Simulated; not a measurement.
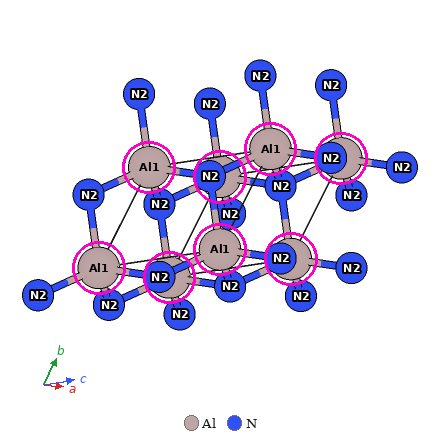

The system is AlN (F-43m, No. 216; 2 atoms in the cell); the picture shows the reference structure. 
- Atom Al1 is moved over a plane while all other atoms and the cell stay fixed (its periodic images move with it) (x, y and z along the cube axes).
- First axis: shift of Al1 along the Cartesian direction [1 1 0]. Second axis: shift of Al1 along z.
- Grid: 5 × 5 points; 13 points were computed and 12 follow by symmetry.
- Points are written as (first, second).
- Energies are in eV per cell, from the lowest grid point.
- The reference cell is the one listed in the database, not relaxed at this level.
- These are results of an electronic-structure code, DFT PBE, scalar-relativistic, plane waves, PAW, not measurements. Settings: cutoff 520 eV, k-mesh 10×10×10, gaussian smearing 0.05 eV, no spin polarisation.

Its coordinates:

```xyz
2
Lattice="0.0000 2.1840 2.1840 2.1840 0.0000 2.1840 2.1840 2.1840 0.0000" Properties=species:S:1:pos:R:3 pbc="T T T"
Al    0.0000    0.0000    0.0000
N     3.2760    3.2760    3.2760
```

Range: shift of Al1 along the Cartesian direction [1 1 0] from −0.450 to 0.450 Å; shift of Al1 along z from −0.450 to 0.450 Å.

**Predict the map.**

The lowest grid point is at (0.000 Å, 0.000 Å). It is the only kind of minimum in the scanned range. The highest grid point, (−0.450 Å, −0.450 Å), lies 8.83 eV above the lowest. Near the minimum the well is nearly round, with a curvature of about 15 eV/Å².

```csv
"second ↓, first →",−0.450,−0.225,0.000,0.225,0.450
0.450,1.10,1.25,1.33,1.25,1.10
0.225,0.86,0.46,0.36,0.46,0.86
0.000,1.73,0.39,0.00,0.39,1.73
−0.225,4.28,1.22,0.36,1.22,4.28
−0.450,8.83,2.90,1.33,2.90,8.83
```

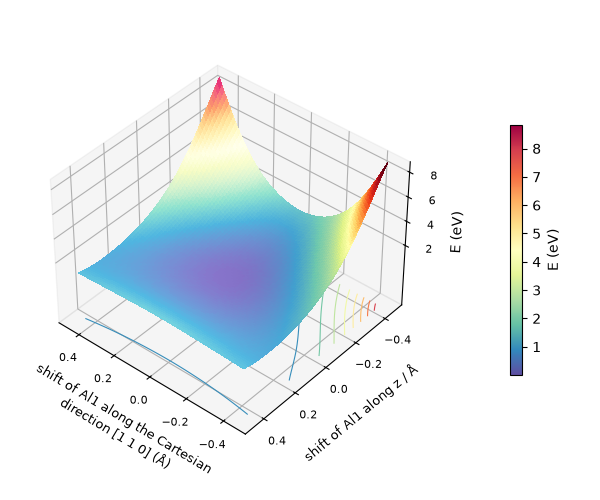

In the figure: a relief with its contours projected below. Between grid points the surface is interpolated.
